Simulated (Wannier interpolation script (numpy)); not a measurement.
# ScBi: spin Hall effect against filling

ScBi, cubic, space group Fm3̄m (No. 225); a = 6.024 Å. The run is a PBE calculation with spin–orbit coupling in the unnamed code; Wannier functions (4 × 4 × 4 k-points) carry it to the 92 × 92 × 92 points of the sum, with Fermi occupations at 300 K. The component σ^z_xy gives the flow along x of spin along z when the field points along y; the unit is (ħ/e) S/cm, and numbers given in ħ/2e are twice as large. In this cubic crystal one number holds for every such set of perpendicular axes, up to the sign.

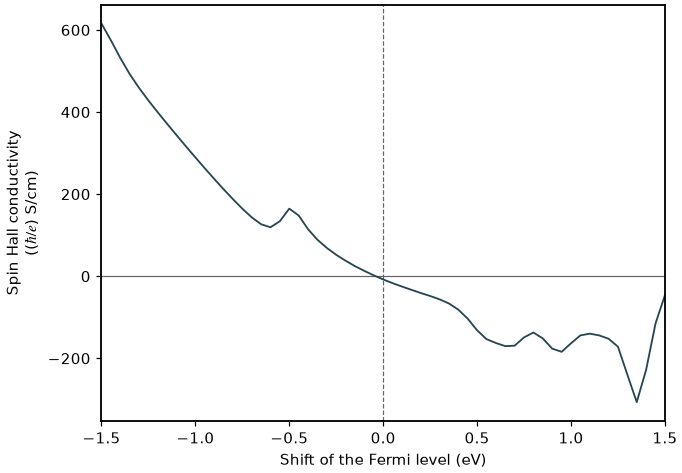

At the Fermi level the spin Hall conductivity is −8 (ħ/e) S/cm. A shift by up to 0.1 eV either way takes it anywhere between −25 and 13 (ħ/e) S/cm. The curve crosses zero at about −0.05 eV. The curve lies farthest from zero at −1.50 eV, the edge of the range, with 616 (ħ/e) S/cm. Quantum ESPRESSO, with its own potentials, gives −7 (ħ/e) S/cm for the same cell, so the digits say more than the method can. Small kinks in the curve can come from the finite mesh. The shift moves the filling alone; the bands stay those of the pure crystal. What impurities add to the effect isn't part of this sum. Whether ScBi takes this structure at room conditions isn't tested here.

Measured cost: 33 s on 2 threads of Arm Neoverse V2, shared host (Wannier interpolation script, sums over meshes up to 92×92×92, PBE, spin-orbit, ScBi, 2 atoms, k-mesh 4×4×4, cutoff 420 eV). The earlier runs whose files it reads are not counted.
